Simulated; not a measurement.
```xyz
40
Lattice="8.5989 0.0000 0.0000 0.0000 8.5989 0.0000 0.0000 0.0000 8.5989" Properties=species:S:1:pos:R:3 pbc="T T T"
K     6.4492    2.1497    2.1497
K     2.1497    6.4492    2.1497
K     2.1497    2.1497    6.4492
K     6.4492    6.4492    6.4492
K     2.1497    2.1497    2.1497
K     6.4492    6.4492    2.1497
K     6.4492    2.1497    6.4492
K     2.1497    6.4492    6.4492
Li    4.2995    0.0000    0.0000
Li    0.0000    4.2995    0.0000
Li    0.0000    0.0000    4.2995
Li    4.2995    4.2995    4.2995
Sb    0.0000    0.0000    0.0000
Sb    4.2995    4.2995    0.0000
Sb    4.2995    0.0000    4.2995
Sb    0.0000    4.2995    4.2995
F     2.2013    0.0000    0.0000
F     6.5008    4.2995    0.0000
F     6.5008    0.0000    4.2995
F     2.2013    4.2995    4.2995
F     0.0000    0.0000    2.2013
F     4.2995    4.2995    2.2013
F     4.2995    0.0000    6.5008
F     0.0000    4.2995    6.5008
F     6.3976    0.0000    0.0000
F     2.0981    4.2995    0.0000
F     2.0981    0.0000    4.2995
F     6.3976    4.2995    4.2995
F     0.0000    2.2013    0.0000
F     4.2995    6.5008    0.0000
F     4.2995    2.2013    4.2995
F     0.0000    6.5008    4.2995
F     4.2995    2.0981    0.0000
F     0.0000    6.3976    0.0000
F     0.0000    2.0981    4.2995
F     4.2995    6.3976    4.2995
F     4.2995    0.0000    2.0981
F     0.0000    4.2995    2.0981
F     0.0000    0.0000    6.3976
F     4.2995    4.2995    6.3976
```

Space group Fm-3m; the calculation finds a residual pressure of about −2 GPa at this fixed cell. The cell comes from a database of computed structures, not from a measurement.

Theory: DFT PBEsol, scalar-relativistic, plane waves, PAW.

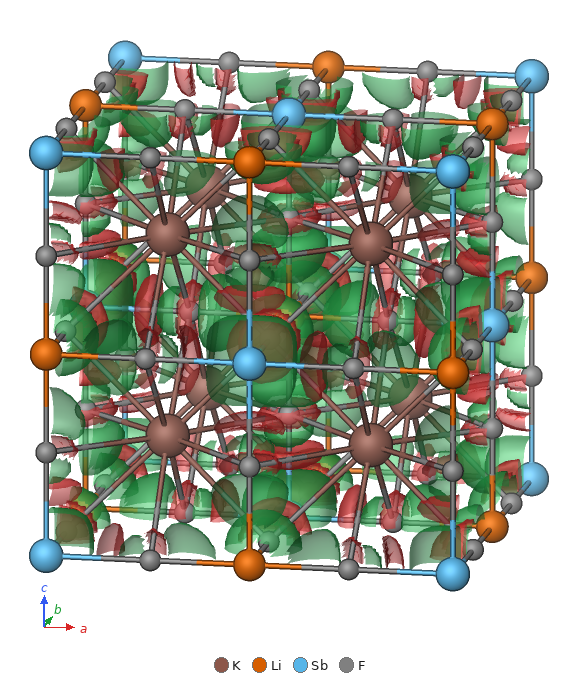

K2LiSbF6. Density of the crystal less the densities of its Li sublattice and of the rest (K, Sb and F), each computed alone with the atoms in place (the rest with spin, the Li sublattice without): green surfaces at +0.01 and red ones at −0.01 e/Å³, in the conventional cell seen slightly off an axis (the regions close to the nuclei are left out). Cores are masked to 1.0 Å (K), 0.8 Å (Li), 0.9 Å (Sb) and 0.6 Å (F).

Core electrons are frozen (PAW), so the fields are smoothed inside the atomic spheres.

**How does charge move when the Li sublattice is put in?**

Over the whole cell, outside the masked cores, the largest gain lies at the edge of the masked core of F, and the largest loss, 0.03 e/Å³, lies 0.9 Å from a fluorine nucleus and 1.3 Å from an antimony one.
- About 0.7 e is rearranged for each Li atom.
- By Bader's partition Li carries +0.92 e, so it gives electrons to the rest.

**How much energy binds the Li sublattice to the rest, with both frozen?**

E(crystal) − E(Li sublattice) − E(rest) is −6.4 eV for each Li atom (negative: bound). The references are the frozen sublattices, not the elements, so this isn't a formation energy. A moment in a sublattice run without spin would make it less negative.

Cost: 3 timed runs behind this took 2.7 to 67 s of wall time each, on 2 threads of Arm Neoverse N1. Launch command: `dft run input.yaml --threads 2 --pin off --max-ram 4096MiB --backend cpu --events-out ev --progress --plain --runs-dir out`. The hosts were shared, and the program was a development build.
